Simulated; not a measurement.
## Pt2Te3: single-point calculation

The run: single-point calculation of Pt2Te3 (R-3m, 10 atoms in the cell). Method and program: DFT PBE, scalar-relativistic, plane waves, PAW, no spin polarisation.

The structure derives from an entry of the Crystallography Open Database.

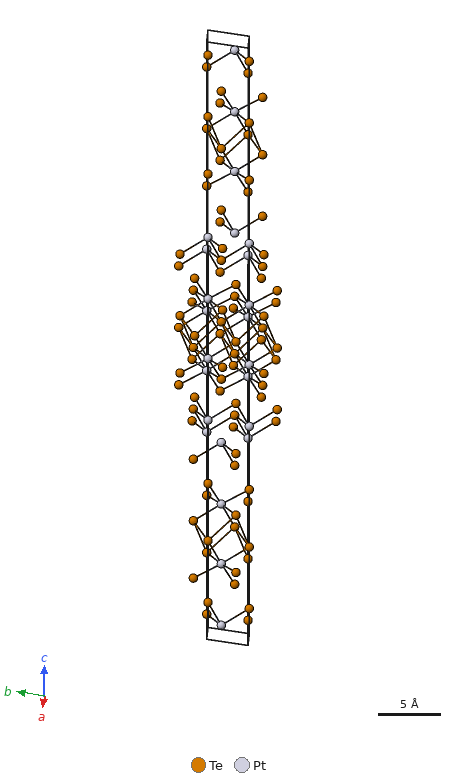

Figure 1. The input geometry (ball-and-stick view of the cell 3 times as large as that of the calculation, set on its symmetry axes, seen at an oblique angle; bonded neighbours outside the cell are drawn too).

Input file:
```yaml
crystal:
  lattice:
    - [-1.9606415966, 3.3959308608, 0.0]
    - [-3.9212831932, 0.0, 0.0]
    - [-1.9606415966, 1.1319769536, 16.6170456908]
  atoms:
    - { symbol: Te, position: [0.855, 0.855, 0.435] }
    - { symbol: Te, position: [0.145, 0.145, 0.565] }
    - { symbol: Te, position: [0.958, 0.958, 0.126] }
    - { symbol: Te, position: [0.042, 0.042, 0.874] }
    - { symbol: Te, position: [0.759, 0.759, 0.723] }
    - { symbol: Te, position: [0.241, 0.241, 0.277] }
    - { symbol: Pt, position: [0.653, 0.653, 0.041] }
    - { symbol: Pt, position: [0.347, 0.347, 0.959] }
    - { symbol: Pt, position: [0.55, 0.55, 0.35] }
    - { symbol: Pt, position: [0.45, 0.45, 0.65] }
basis:
  ecutwfc: 500
  fft_grid_basis: typed
kpoints:
  mp_grid: { grid: [9, 9, 8] }
hamiltonian:
  xc: pbe
scf:
  occupations: { method: gaussian, width: 0.05 }
output:
  forces: true
  stress: true
  eigenvalues: true
  bader: true
  write_density: true
  volumetric_format: npy
  elf: true
```

Hardware: 2 threads of Intel Xeon (Granite Rapids), 32 GiB of memory available, shared host.

Launch command:
```bash
dft run input.yaml --threads 2 --pin off --max-ram 4096MiB --backend cpu --events-out ev --progress --plain --runs-dir out
```

What the program printed:
```
Warning: crystal.symmetry: narrowed to the stabiliser of the k-point mesh — unitary ops 12 → 4; excluded 8 operations that carry a point of the 9×9×8 mesh (shift [0, 0, 0]) off the mesh (the run samples exactly the mesh kpoints.mp_grid names, as under crystal.symmetry.detect: false, and its converged state has the mesh's symmetry, not the crystal's; ε∞, the Born charges and the force constants of a linear response (`dielectric:` by the response, `phonons.method: dfpt`) are averaged over those of the crystal's operations that the state keeps within a tolerance, where `mesh_tensors`, `unaveraged_element` or `gamma_mean_max_change_ev_ang2` stands beside them; a row that `dielectric.field_direction` solves alone is averaged likewise, with nothing beside; a Γ-centred mesh of equal divisions is mapped onto itself by every operation and keeps the whole group, as does a half-shifted one under kpoints.further_shifts: images)
Engine: dft, x86_64-unknown-linux-gnu
Pseudopotentials: kind: paw
Pseudopotential: Te, paw, valence charge 16, recommended cutoff 420 eV (normal), Te.paw
Pseudopotential: Pt, paw, valence charge 18, recommended cutoff 420 eV (normal), Pt.paw
Functional definition: PBE
  parameter kappa = 0.804
  parameter beta = 0.06672455060314922
  exchange = pbe_x(kappa = kappa, mu = beta*pi^2/3)
  correlation = pbe_c(beta = beta)
Crystal: 10 atoms, lattice volume = 221.279 Å³
Basis set: ecut = 500 eV, 5611 PW (Γ), exchange–correlation on 60×60×250 points (8 copies of the dense FFT grid, shifted against one another)
Bands: 101, of which v1, the nominal top of the filled ones, is band 84 counted from 1 (83 counted from 0)
Symmetry: 4 space group operations
k-points: 185 of 648
Non-local potential: Te, projectors of the file, l = 0: 2, l = 1: 2, l = 2: 2, l = 3: 2
Non-local potential: Pt, projectors of the file, l = 0: 3, l = 1: 2, l = 2: 2, l = 3: 1
PAW form: soft (Blöchl's): semilocal exchange-correlation on the pseudo side does not see the compensation charge
PAW one-centre angular grid: Te, 590 points (default); XC on 64 Gauss nodes
PAW one-centre angular grid: Pt, 590 points (default); XC on 64 Gauss nodes
Initial density: superposition of atomic densities (neutral atoms: chi_scale 0, normalization atom), corrected by the library's trained network
Initial wavefunctions: pseudopotential atomic-orbital guess
Functional: x = pbe(κ = 0.804, μ = 0.2195149727645171), c = pbe(β = 0.06672455060314922)
SCF iter   1: F=—  HF=-91974.219715 eV  |F-HF|=—  |Δ(HF+E_count)|=         —  Δρ=4.15e-3  dr2=1.07e-1  ethr=1.77e-3  ⟨swp⟩=6.0  Hψ=70235  notcnv=0  defer=402
preconditioner: auto → Kerker (q_TF=auto, 2.606 Å⁻¹)  [metal: Δε(μ)=0.004 eV  Ē_g=9.159 eV  σ=0.050 eV  W_gap=0.05  n_scr=72 (ndim 8)  ℏωp=21.8 eV  f_vac=0.008  D(μ)=2.44/eV (n_scr^D=6)]
SCF iter   2: F=—  HF=-91974.214397 eV  |F-HF|=—  |Δ(HF+E_count)|=   5.32e-3  Δρ=2.02e-3  dr2=3.01e-2  ethr=6.38e-5  ⟨swp⟩=2.0  Hψ=26557  notcnv=0  defer=1254
SCF iter   3: F=—  HF=-91974.212718 eV  |F-HF|=—  |Δ(HF+E_count)|=   1.68e-3  Δρ=7.62e-4  dr2=9.52e-3  ethr=1.79e-5  ⟨swp⟩=1.4  Hψ=17105  notcnv=0  defer=1254
SCF iter   4: F=—  HF=-91974.212149 eV  |F-HF|=—  |Δ(HF+E_count)|=   5.69e-4  Δρ=2.99e-4  dr2=1.53e-3  ethr=5.67e-6  ⟨swp⟩=1.8  Hψ=18479  notcnv=0  defer=1254
SCF iter   5: F=—  HF=-91974.212125 eV  |F-HF|=—  |Δ(HF+E_count)|=   2.33e-5  Δρ=1.22e-4  dr2=3.20e-4  ethr=9.11e-7  ⟨swp⟩=1.2  Hψ=17018  notcnv=0  defer=1254
SCF iter   6: F=—  HF=-91974.212118 eV  |F-HF|=—  |Δ(HF+E_count)|=   7.74e-6  Δρ=4.04e-5  dr2=3.03e-5  ethr=1.91e-7  ⟨swp⟩=1.3  Hψ=17229  notcnv=0  defer=1254
SCF iter   7: F=—  HF=-91974.211494 eV  |F-HF|=—  |Δ(HF+E_count)|=   6.24e-4  Δρ=1.59e-5  dr2=2.84e-6  ethr=1.80e-8  ⟨swp⟩=1.7  Hψ=19141  notcnv=0  defer=1254
SCF iter   8: F=—  HF=-91974.211494 eV  |F-HF|=—  |Δ(HF+E_count)|=   4.90e-8  Δρ=6.28e-6  dr2=3.15e-7  ethr=1.69e-9  ⟨swp⟩=2.0  Hψ=22561  notcnv=0  defer=1254
SCF iter   9: F=-91974.211494 eV  HF=-91974.211494 eV  |F-HF|=3.01e-8  |Δ(HF+E_count)|=   1.17e-8  Δρ=3.06e-6  dr2=5.22e-8  ethr=5.95e-11  ⟨swp⟩=11.1  Hψ=86264  notcnv=0
SCF 1 converged in 9 iterations: F = -91974.211494 eV  dr2 = 5.22e-8
  greatest PAW one-centre occupation: 1.000 electrons in one spin orbital (limit 2), on the Pt atom at site 9 (counted from 0), in its partial waves of l = 0
SCF converged after 9 iterations
Free energy (F): -91974.211494 eV
Harris-Foulkes:  -91974.211494 eV  (|F-HF|=3.01e-8)
Internal energy: -91974.208324 eV  (E = F + TS)
E sigma→0 (E₀):  -91974.209909 eV
Entropy (-TS):   -0.003170 eV (-0.317 meV/atom)
Fermi energy:    15.539448 eV
--- Per-component energies (eV) ---
  E_band       = -2110.614463
  E_kinetic    = 3659.690854
  E_local      = -14914.248571  (includes V_loc(G=0)·N_el)
  E_nonlocal   = -1063.922538
  E_hartree    = 7749.847220
  E_xc         = -1804.445880
  E_vxc        = -1852.008392  (∫ρ·V_xc dr)
  E_paw        = -65793.648543  (= ΣΔE_a)
  E_vpaw       = -3439.813628  (= ΣTr[D̂ρ^β])
  E_aug_tail   = 0.000388  (compensation charges beyond the density's cutoff)
  E_ewald      = -19807.481253
  E_smearing   = -0.003170  (= −TS)
  E_closure    = 0.000000  (closes the sum)
  Σ components = -91974.211494   (vs F -91974.211494, Δ=0.00e0)
--- Forces (eV/Å), atoms counted from 1 ---
  atom   1  Te     0.00057954    -0.00033460    -0.07263473
  atom   2  Te    -0.00057954     0.00033460     0.07263473
  atom   3  Te     0.00029715    -0.00017156    -0.82343812
  atom   4  Te    -0.00029715     0.00017156     0.82343812
  atom   5  Te     0.00063097    -0.00036429     2.27165653
  atom   6  Te    -0.00063097     0.00036429    -2.27165653
  atom   7  Pt    -0.00171555     0.00099047     1.28130202
  atom   8  Pt     0.00171555    -0.00099047    -1.28130202
  atom   9  Pt     0.00027531    -0.00015895     1.60581522
  atom  10  Pt    -0.00027531     0.00015895    -1.60581522
  max |Σ_I F_I| component: 4.44e-16 eV/Å
--- Stress (GPa, compression-positive) ---
       13.496221       0.002465       0.004046
        0.002465      13.499067      -0.002336
        0.004046      -0.002336       9.848668
  P = ⅓ Tr σ = 12.2813 GPa (122.813 kbar)
--- Band table (eV; the first three rows and the last of 185) ---
  k-point 0: bands = ["-83.9408", "-83.9408", "-82.7693", "-82.7362", "-38.2405", "-38.2405", "-38.2404", "-38.2404", "-38.1266", "-38.1265", "-37.1197", "-37.1196", "-36.9844", "-36.9314", "-36.9313", "-36.8644", "-22.2958", "-22.2958", "-22.2807", "-22.2631", "-22.2631", "-22.2630", "-22.2439", "-22.2439", "-22.2393", "-22.2393", "-22.2081", "-22.2081", "-22.2080", "-22.2080", "-22.1952", "-22.1952", "-22.1934", "-22.1934", "-22.1934", "-22.1934", "-21.8100", "-21.8100", "-21.8100", "-21.8100", "-21.7909", "-21.7908", "-21.7907", "-21.7907", "-21.7832", "-21.7822", "0.6276", "1.3005", "2.2496", "3.1388", "3.2990", "4.6559", "8.1927", "9.1362", "9.1362", "9.2080", "9.2080", "9.6184", "9.9919", "10.2390", "10.2392", "10.9963", "10.9979", "10.9980", "11.2284", "11.2285", "11.2607", "11.2607", "12.4607", "12.7453", "12.7455", "13.0978", "13.8403", "13.9598", "13.9599", "14.1272", "14.1272", "14.4344", "14.8936", "14.8936", "14.9795", "16.0473", "16.0474", "17.0090", "17.0851", "17.0851", "17.1880", "17.1881", "17.8734", "18.1108", "18.1594", "18.1595", "19.0643", "20.3449", "20.8363", "20.8363", "20.9674", "21.3237", "21.3661", "21.3662", "21.8382"]
  k-point 1: bands = ["-83.9408", "-83.9408", "-82.7693", "-82.7362", "-38.2405", "-38.2405", "-38.2404", "-38.2404", "-38.1266", "-38.1265", "-37.1197", "-37.1196", "-36.9844", "-36.9314", "-36.9313", "-36.8644", "-22.2958", "-22.2958", "-22.2807", "-22.2631", "-22.2631", "-22.2630", "-22.2439", "-22.2439", "-22.2393", "-22.2393", "-22.2081", "-22.2081", "-22.2080", "-22.2080", "-22.1952", "-22.1952", "-22.1934", "-22.1934", "-22.1934", "-22.1934", "-21.8100", "-21.8100", "-21.8100", "-21.8100", "-21.7909", "-21.7908", "-21.7907", "-21.7907", "-21.7832", "-21.7822", "0.6279", "1.2980", "2.2666", "3.0374", "3.3996", "4.6380", "8.2273", "9.1362", "9.1362", "9.2080", "9.2080", "9.4776", "10.1211", "10.2390", "10.2392", "10.9816", "10.9979", "10.9980", "11.2285", "11.2285", "11.2606", "11.2606", "12.4606", "12.7453", "12.7454", "13.1166", "13.8219", "13.9620", "13.9621", "14.1254", "14.1254", "14.3296", "14.8911", "14.8911", "15.1235", "16.0617", "16.0619", "16.9088", "16.9672", "16.9672", "17.3148", "17.3149", "17.9267", "18.1252", "18.1351", "18.1351", "19.0604", "20.3417", "20.8488", "20.8489", "20.9762", "21.2690", "21.3579", "21.3580", "21.8609"]
  k-point 2: bands = ["-83.9408", "-83.9408", "-82.7693", "-82.7362", "-38.2405", "-38.2405", "-38.2404", "-38.2404", "-38.1266", "-38.1265", "-37.1197", "-37.1196", "-36.9844", "-36.9314", "-36.9313", "-36.8644", "-22.2958", "-22.2958", "-22.2807", "-22.2631", "-22.2631", "-22.2630", "-22.2439", "-22.2439", "-22.2393", "-22.2393", "-22.2081", "-22.2081", "-22.2080", "-22.2080", "-22.1952", "-22.1952", "-22.1934", "-22.1934", "-22.1934", "-22.1934", "-21.8100", "-21.8100", "-21.8100", "-21.8100", "-21.7909", "-21.7908", "-21.7907", "-21.7907", "-21.7832", "-21.7822", "0.6288", "1.2919", "2.3135", "2.8937", "3.5382", "4.5918", "8.3259", "9.1362", "9.1362", "9.2080", "9.2080", "9.2384", "10.2390", "10.2392", "10.3259", "10.9373", "10.9980", "10.9980", "11.2285", "11.2286", "11.2605", "11.2605", "12.4602", "12.7451", "12.7452", "13.1720", "13.7551", "13.9675", "13.9676", "14.1207", "14.1207", "14.1778", "14.8850", "14.8850", "15.4068", "16.1000", "16.1001", "16.6723", "16.8280", "16.8281", "17.4831", "17.4832", "18.0037", "18.0654", "18.0654", "18.1826", "19.0509", "20.3340", "20.8810", "20.8810", "20.9913", "21.1671", "21.3363", "21.3363", "21.8863"]
  k-point 184: bands = ["-83.9407", "-83.9407", "-82.7575", "-82.7478", "-38.2453", "-38.2453", "-38.2421", "-38.2421", "-38.1262", "-38.1261", "-37.1448", "-37.1193", "-37.0668", "-36.9107", "-36.8604", "-36.8588", "-22.2968", "-22.2857", "-22.2740", "-22.2713", "-22.2574", "-22.2514", "-22.2503", "-22.2470", "-22.2438", "-22.2373", "-22.2095", "-22.2093", "-22.2064", "-22.2063", "-22.1946", "-22.1945", "-22.1919", "-22.1918", "-22.1909", "-22.1906", "-21.8099", "-21.8098", "-21.8060", "-21.8060", "-21.7922", "-21.7919", "-21.7902", "-21.7901", "-21.7804", "-21.7793", "2.8230", "3.1134", "3.1350", "3.4990", "4.0054", "4.1281", "7.8035", "8.0862", "8.9394", "9.1067", "9.4084", "9.5642", "9.7677", "10.2201", "10.3763", "10.6876", "10.7176", "10.8101", "11.0845", "11.3610", "11.4200", "11.5133", "11.5616", "11.6126", "11.8150", "11.9283", "11.9945", "12.1481", "12.4319", "12.8072", "13.1196", "13.3116", "13.4627", "13.5074", "13.5506", "13.8997", "13.9474", "14.8127", "14.8990", "15.7680", "16.9063", "16.9354", "17.2374", "17.8919", "18.3626", "19.4938", "19.7710", "20.1523", "20.2986", "20.7228", "20.7501", "21.5466", "21.5538", "22.5689", "23.5870"]
--- Bader charges: 10 sites ---
  site symbol  charge [e]  shift [e]
     0     Te      0.2373     0.0005
     1     Te      0.2373     0.0005
     2     Te      0.2969     0.0005
     3     Te      0.2969     0.0005
     4     Te      0.3758     0.0018
     5     Te      0.3758     0.0018
     6     Pt     -0.3193     0.0005
     7     Pt     -0.3193     0.0005
     8     Pt     -0.5907     0.0023
     9     Pt     -0.5907     0.0023
  estimated error of the sums over rays = 3.5e-4 e
```

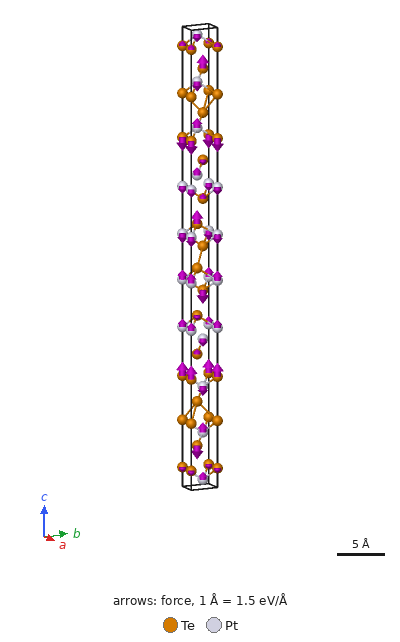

Figure 2. Forces on the atoms as pink arrows (ball-and-stick view of the cell 3 times as large as that of the calculation, set on its symmetry axes, seen slightly off an axis); the smallest are left out. The largest act on Te5, Te6 (2.27 eV/Å); Pt9, Pt10 (1.61 eV/Å); Pt7, Pt8 (1.28 eV/Å); Te3, Te4 (0.82 eV/Å). Atoms are counted from 1 in the order of the input and aren't labelled in the picture. The geometry is not a stationary point of this energy.

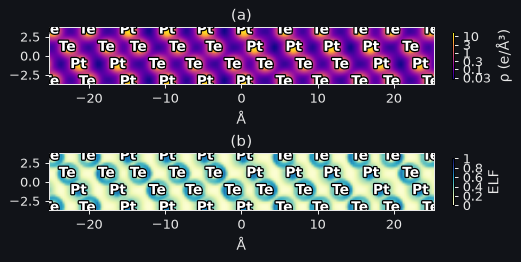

Figure 3. (a) valence pseudo-density; (b) ELF on the (110) plane of the conventional cell. Atoms in the plane: Te and Pt. Te–Pt (2.57 Å): the density is about 0.6 e/Å³ at the midpoint; the ELF is about 0.50 at the midpoint. Te–Te (3.13 Å): ρ at the midpoint is about 0.25 e/Å³; the ELF is about 0.40 at the midpoint. Te–Pt (2.67 Å): ρ is about 0.5 e/Å³ halfway; the ELF is about 0.50 at the midpoint. Away from the nuclei the density in this plane falls to 0.02 e/Å³ at its lowest. The strong features right at Pt lie inside the PAW spheres (semicore, d or f shells) and say nothing about bonding. Core electrons are frozen (PAW), so the fields are smoothed inside the atomic spheres.

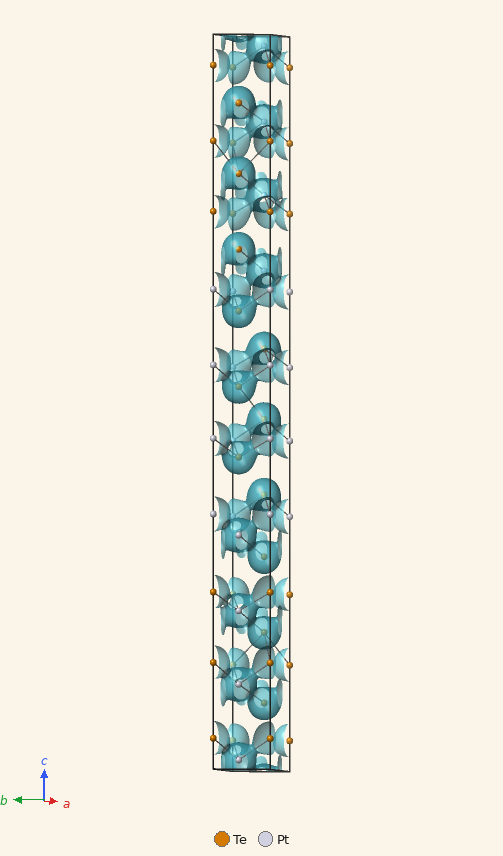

Figure 4. Isosurface of the valence pseudo-density at 0.4 e/Å³ (cyan), seen at an oblique angle. Sticks mark near contacts. The outline is the cell set on symmetry axes. At this value the density is joined into sheets; it holds about 85 % of the electrons treated as valence (semicore included). It is pinched off along the Te–Te (3.13 Å) contacts. On the grid the lowest density along these lines, outside the cores, is 0.6 e/Å³ (Te–Pt, 2.57 Å), 0.25 e/Å³ (Te–Te, 3.13 Å) and 0.5 e/Å³ (Te–Pt, 2.67 Å).

Summary:

- outcome: converged
- space group (tolerance 0.01 Å): R-3m (166)
- electrons treated: 168
- free energy: −91974.2115 eV
- Fermi energy: 15.539 eV
- gap on the k-point mesh: none (metallic)
- pressure: 12.28 GPa
- largest force (length of the vector): 2.272 eV/Å
- wall time: 1.9 min (CPU time 3.8 min)
- peak memory: 3 GiB

Remarks:

Warnings of the run: the k-point mesh lowers the symmetry that the run can use. Spin–orbit coupling is left out, which matters for Pt. The cell is under a pressure of 12.3 GPa at this level, so it is not at its equilibrium volume.
